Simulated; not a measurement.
**Sn: energies, forces and stress near the listed structure**

Aim: see how energy, forces, stress and gap of Sn answer to further strains and shifts, swapped elements, distortions that keep the symmetry. Nothing is relaxed unless a step says so.

Program: an electronic-structure code. Level of theory: DFT PBE, scalar-relativistic, plane waves, PAW. These are calculated values, not measurements.

## Step 1: The starting structure

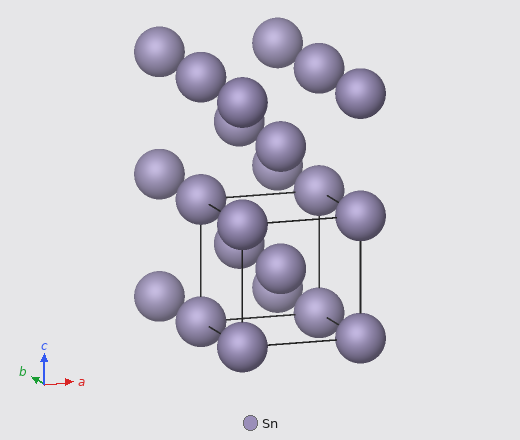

Start, viewed slightly off an axis; tin purple. 1×2×2 cells are drawn. Atoms on the faces are drawn again on the opposite ones. The cell drawn here is the conventional one.

Structure file:

```
CELL_PARAMETERS angstrom
-1.89465 1.89465 1.89465
1.89465 -1.89465 1.89465
1.89465 1.89465 -1.89465
ATOMIC_POSITIONS crystal
Sn 0.00000 0.00000 0.00000
```

The structure comes from the Materials Project (structure only).

## Step 2: A distortion of lower symmetry

What differs from the listed cell: strain xx, yy, zz, yz, xz, xy = +3.3, +3.3, +3.3, +1.0, +1.0, +1.0 %.

input.yaml reads:

```yaml
crystal:
  lattice:
    - [-1.919471758, 1.9573647944, 1.9573647944]
    - [1.9573647944, -1.919471758, 1.9573647944]
    - [1.9573647944, 1.9573647944, -1.919471758]
  atoms:
    - { symbol: Sn, position: [0.0, 0.0, 0.0] }
basis:
  ecutwfc: 420
kpoints:
  mp_grid: { grid: [15, 15, 15] }
hamiltonian:
  xc: pbe
scf:
  occupations: { method: gaussian, width: 0.1 }
output:
  forces: true
  stress: true
  eigenvalues: true
```

Run with:

```bash
$ dft run input.yaml --threads 1 --pin off --max-ram 1331MiB --backend cpu --events-out ev --progress --plain --runs-dir out
```

Output, shortened:

```text
Warning: RAYON_NUM_THREADS=1 ignored (pool sized by the plan → 1); use --threads N
[...]
Pseudopotentials: kind: paw
Pseudopotential: Sn, paw, valence charge 14, recommended cutoff 420 eV (normal), Sn.paw
Functional definition: PBE
[...]
Crystal: 1 atoms, lattice volume = 29.988 Å³
Basis set: ecut = 420 eV, 591 PW (Γ), exchange–correlation on 48×48×48 points (8 copies of the dense FFT grid, shifted against one another)
Bands: 11, of which v1, the nominal top of the filled ones, is band 7 counted from 1 (6 counted from 0)
Symmetry: 12 space group operations
Space group: R-3m (ITA 166), of the structure as read, at distance tolerance 3.1e-5 Å
k-points: 344 of 3375
[...]
SCF iter   1: F=—  HF=-6024.113042 eV  |F-HF|=—  |Δ(HF+E_count)|=         —  Δρ=5.24e-4  dr2=3.24e-5  ethr=1.77e-3  ⟨swp⟩=5.0  Hψ=22066  notcnv=0
[...]
SCF iter   6: F=-6024.112571 eV  HF=-6024.112571 eV  |F-HF|=9.09e-12  |Δ(HF+E_count)|=   8.86e-9  Δρ=8.06e-7  dr2=1.54e-10  ethr=6.06e-11  ⟨swp⟩=2.5  Hψ=13086  notcnv=0
[...]
SCF converged after 6 iterations
Free energy (F): -6024.112571 eV
[...]
E sigma→0 (E₀):  -6024.110698 eV
Entropy (-TS):   -0.003747 eV (-3.747 meV/atom)
Fermi energy:    9.468080 eV
[...]
--- Forces (eV/Å), atoms counted from 1 ---
  atom   1  Sn     0.00000000     0.00000000    -0.00000000
[...]
--- Stress (GPa, compression-positive) ---
       -3.186541      -0.095588      -0.095588
       -0.095588      -3.186541      -0.095588
       -0.095588      -0.095588      -3.186541
  P = ⅓ Tr σ = -3.1865 GPa (-31.865 kbar)
--- Band table (eV; the first three rows and the last of 344) ---
  k-point 0: bands = ["-12.0649", "-12.0649", "-12.0444", "-11.9551", "-11.9551", "-0.9415", "16.2636", "16.6998", "16.6998", "21.2806", "21.2806"]
[...]
```

Wall time 17 s (1 thread of an x86-64 CPU, shared host); peak memory 0.41 GiB.

## Step 3: One element swapped, cell strained: Sn → Pb, first probe

The change: Pb takes all sites of Sn, and lengths are scaled by 1.030 as a first guess of the size; strain xx, yy, zz, yz, xz, xy = +4.6, +4.6, +4.6, +0.0, +0.0, +0.0 %.

input.yaml reads:

```yaml
crystal:
  lattice:
    - [-2.0408679067, 2.0408679067, 2.0408679067]
    - [2.0408679067, -2.0408679067, 2.0408679067]
    - [2.0408679067, 2.0408679067, -2.0408679067]
  atoms:
    - { symbol: Pb, position: [0.0, 0.0, 0.0] }
basis:
  ecutwfc: 420
kpoints:
  mp_grid: { grid: [6, 6, 6] }
hamiltonian:
  xc: pbe
scf:
  occupations: { method: gaussian, width: 0.1 }
output:
  forces: true
  stress: true
  eigenvalues: true
```

Run with:

```bash
$ dft run input.yaml --threads 1 --pin off --max-ram 1331MiB --backend cpu --events-out ev --progress --plain --runs-dir out
```

Output, shortened:

```text
[...]
SCF converged after 6 iterations
Free energy (F): -11906.362915 eV
[...]
E sigma→0 (E₀):  -11906.361612 eV
Entropy (-TS):   -0.002607 eV (-2.607 meV/atom)
Fermi energy:    9.256962 eV
[...]
--- Forces (eV/Å), atoms counted from 1 ---
  atom   1  Pb    -0.00000000     0.00000000     0.00000000
[...]
--- Stress (GPa, compression-positive) ---
       -2.410579       0.000000       0.000000
        0.000000      -2.410579      -0.000000
       -0.000000      -0.000000      -2.410579
  P = ⅓ Tr σ = -2.4106 GPa (-24.106 kbar)
--- Band table (eV; the first three rows and the last of 16) ---
  k-point 0: bands = ["-7.7182", "-7.7182", "-7.7182", "-7.5454", "-7.5454", "-1.6778", "16.0291", "16.0291", "16.0291", "19.5629", "20.2595"]
[...]
```

Run time: 2.2 s. Hardware: 1 thread of an x86-64 CPU, shared host; peak memory 0.28 GiB.

## Step 4: One element swapped, cell strained: Sn → Pb

Changes to input.yaml since step 3:

```diff
@@ -10,3 +10,3 @@
 kpoints:
-  mp_grid: { grid: [6, 6, 6] }
+  mp_grid: { grid: [14, 14, 14] }
 hamiltonian:
```

Run with:

```bash
$ dft run input.yaml --threads 1 --pin off --max-ram 1331MiB --backend cpu --events-out ev --progress --plain --runs-dir out
```

Output, shortened:

```text
Warning: RAYON_NUM_THREADS=1 ignored (pool sized by the plan → 1); use --threads N
[...]
Pseudopotentials: kind: paw
Pseudopotential: Pb, paw, valence charge 14, recommended cutoff 420 eV (normal), Pb.paw
Functional definition: PBE
[...]
Crystal: 1 atoms, lattice volume = 34.002 Å³
Basis set: ecut = 420 eV, 675 PW (Γ), exchange–correlation on 48×48×48 points (8 copies of the dense FFT grid, shifted against one another)
Bands: 11, of which v1, the nominal top of the filled ones, is band 7 counted from 1 (6 counted from 0)
Symmetry: 48 space group operations
Space group: Im-3m (ITA 229), of the structure as read, at distance tolerance 3.2e-5 Å
k-points: 104 of 2744
[...]
SCF iter   1: F=—  HF=-11906.355757 eV  |F-HF|=—  |Δ(HF+E_count)|=         —  Δρ=4.19e-4  dr2=4.43e-5  ethr=1.77e-3  ⟨swp⟩=5.4  Hψ=7281  notcnv=0
[...]
SCF iter   6: F=-11906.355307 eV  HF=-11906.355307 eV  |F-HF|=8.31e-10  |Δ(HF+E_count)|=   1.81e-8  Δρ=1.68e-6  dr2=1.35e-9  ethr=4.14e-10  ⟨swp⟩=3.9  Hψ=5541  notcnv=0
[...]
SCF converged after 6 iterations
Free energy (F): -11906.355307 eV
[...]
E sigma→0 (E₀):  -11906.352710 eV
Entropy (-TS):   -0.005193 eV (-5.193 meV/atom)
Fermi energy:    9.315266 eV
[...]
--- Forces (eV/Å), atoms counted from 1 ---
  atom   1  Pb    -0.00000000     0.00000000     0.00000000
[...]
--- Stress (GPa, compression-positive) ---
       -2.069012      -0.000000      -0.000000
        0.000000      -2.069012      -0.000000
        0.000000      -0.000000      -2.069012
  P = ⅓ Tr σ = -2.0690 GPa (-20.690 kbar)
--- Band table (eV; the first three rows and the last of 104) ---
  k-point 0: bands = ["-7.7060", "-7.7060", "-7.7060", "-7.5333", "-7.5333", "-1.6729", "16.0337", "16.0337", "16.0337", "19.5695", "20.2623"]
[...]
```

It took 7.2 s on 1 thread of an x86-64 CPU, shared host; peak memory 0.34 GiB.

## Step 5: Substitution of an element: Sn → Ge, first probe

Against the listed cell: Ge takes all sites of Sn, and lengths are scaled by 0.918 as a first guess of the size; strain xx, yy, zz, yz, xz, xy = -0.2, -0.2, -0.2, +0.0, +0.0, +0.0 %.

input.yaml reads:

```yaml
crystal:
  lattice:
    - [-1.7365324658, 1.7365324658, 1.7365324658]
    - [1.7365324658, -1.7365324658, 1.7365324658]
    - [1.7365324658, 1.7365324658, -1.7365324658]
  atoms:
    - { symbol: Ge, position: [0.0, 0.0, 0.0] }
basis:
  ecutwfc: 420
kpoints:
  mp_grid: { grid: [8, 8, 8] }
hamiltonian:
  xc: pbe
scf:
  occupations: { method: gaussian, width: 0.1 }
output:
  forces: true
  stress: true
  eigenvalues: true
```

Run with:

```bash
$ dft run input.yaml --threads 1 --pin off --max-ram 1331MiB --backend cpu --events-out ev --progress --plain --runs-dir out
```

Output, shortened:

```text
Warning: RAYON_NUM_THREADS=1 ignored (pool sized by the plan → 1); use --threads N
[...]
Pseudopotentials: kind: paw
Pseudopotential: Ge, paw, valence charge 14, recommended cutoff 420 eV (normal), Ge.paw
Functional definition: PBE
[...]
Crystal: 1 atoms, lattice volume = 20.946 Å³
Basis set: ecut = 420 eV, 381 PW (Γ), exchange–correlation on 48×48×48 points (8 copies of the dense FFT grid, shifted against one another)
Bands: 11, of which v1, the nominal top of the filled ones, is band 7 counted from 1 (6 counted from 0)
Symmetry: 48 space group operations
Space group: Im-3m (ITA 229), of the structure as read, at distance tolerance 2.8e-5 Å
k-points: 29 of 512
[...]
SCF iter   1: F=—  HF=-4294.613218 eV  |F-HF|=—  |Δ(HF+E_count)|=         —  Δρ=1.05e-3  dr2=1.32e-4  ethr=1.77e-3  ⟨swp⟩=5.1  Hψ=1766  notcnv=0
[...]
SCF iter   6: F=-4294.613148 eV  HF=-4294.613148 eV  |F-HF|=8.20e-9  |Δ(HF+E_count)|=   3.54e-8  Δρ=3.83e-6  dr2=3.50e-9  ethr=3.18e-10  ⟨swp⟩=2.6  Hψ=1115  notcnv=0
[...]
SCF converged after 6 iterations
Free energy (F): -4294.613148 eV
[...]
E sigma→0 (E₀):  -4294.611228 eV
Entropy (-TS):   -0.003841 eV (-3.841 meV/atom)
Fermi energy:    9.517650 eV
[...]
--- Forces (eV/Å), atoms counted from 1 ---
  atom   1  Ge    -0.00000000    -0.00000000    -0.00000000
[...]
--- Stress (GPa, compression-positive) ---
       -3.497080      -0.000000      -0.000000
       -0.000000      -3.497080      -0.000000
        0.000000      -0.000000      -3.497080
  P = ⅓ Tr σ = -3.4971 GPa (-34.971 kbar)
--- Band table (eV; the first three rows and the last of 29) ---
  k-point 0: bands = ["-15.1023", "-15.1023", "-15.1023", "-15.0393", "-15.0393", "-2.7200", "17.7376", "17.7376", "17.7376", "23.7016", "23.7016"]
[...]
```

Wall time 2.8 s (1 thread of an x86-64 CPU, shared host); peak memory 0.28 GiB.

## Step 6: Substitution of an element: Sn → Ge

Changes to input.yaml since step 5:

```diff
@@ -10,3 +10,3 @@
 kpoints:
-  mp_grid: { grid: [8, 8, 8] }
+  mp_grid: { grid: [16, 16, 16] }
 hamiltonian:
```

Run with:

```bash
$ dft run input.yaml --threads 1 --pin off --max-ram 1331MiB --backend cpu --events-out ev --progress --plain --runs-dir out
```

Output, shortened:

```text
Warning: RAYON_NUM_THREADS=1 ignored (pool sized by the plan → 1); use --threads N
[...]
Pseudopotentials: kind: paw
Pseudopotential: Ge, paw, valence charge 14, recommended cutoff 420 eV (normal), Ge.paw
Functional definition: PBE
[...]
Crystal: 1 atoms, lattice volume = 20.946 Å³
Basis set: ecut = 420 eV, 381 PW (Γ), exchange–correlation on 48×48×48 points (8 copies of the dense FFT grid, shifted against one another)
Bands: 11, of which v1, the nominal top of the filled ones, is band 7 counted from 1 (6 counted from 0)
Symmetry: 48 space group operations
Space group: Im-3m (ITA 229), of the structure as read, at distance tolerance 2.8e-5 Å
k-points: 145 of 4096
[...]
SCF iter   1: F=—  HF=-4294.622215 eV  |F-HF|=—  |Δ(HF+E_count)|=         —  Δρ=6.69e-4  dr2=3.50e-5  ethr=1.77e-3  ⟨swp⟩=5.1  Hψ=8863  notcnv=0
[...]
SCF iter   6: F=-4294.622127 eV  HF=-4294.622127 eV  |F-HF|=4.40e-8  |Δ(HF+E_count)|=   2.04e-7  Δρ=9.16e-6  dr2=1.71e-8  ethr=7.14e-10  ⟨swp⟩=5.2  Hψ=6570  notcnv=0
[...]
SCF converged after 6 iterations
Free energy (F): -4294.622127 eV
[...]
E sigma→0 (E₀):  -4294.620959 eV
Entropy (-TS):   -0.002335 eV (-2.335 meV/atom)
Fermi energy:    9.611040 eV
[...]
--- Forces (eV/Å), atoms counted from 1 ---
  atom   1  Ge    -0.00000000     0.00000000     0.00000000
[...]
--- Stress (GPa, compression-positive) ---
       -4.255578      -0.000000       0.000000
       -0.000000      -4.255578       0.000000
        0.000000       0.000000      -4.255578
  P = ⅓ Tr σ = -4.2556 GPa (-42.556 kbar)
--- Band table (eV; the first three rows and the last of 145) ---
  k-point 0: bands = ["-15.1191", "-15.1191", "-15.1191", "-15.0563", "-15.0563", "-2.7233", "17.7330", "17.7330", "17.7330", "23.6968", "23.6968"]
[...]
```

Wall time 6.1 s (1 thread of an x86-64 CPU, shared host); peak memory 0.33 GiB.

[end of part 1 of 2]
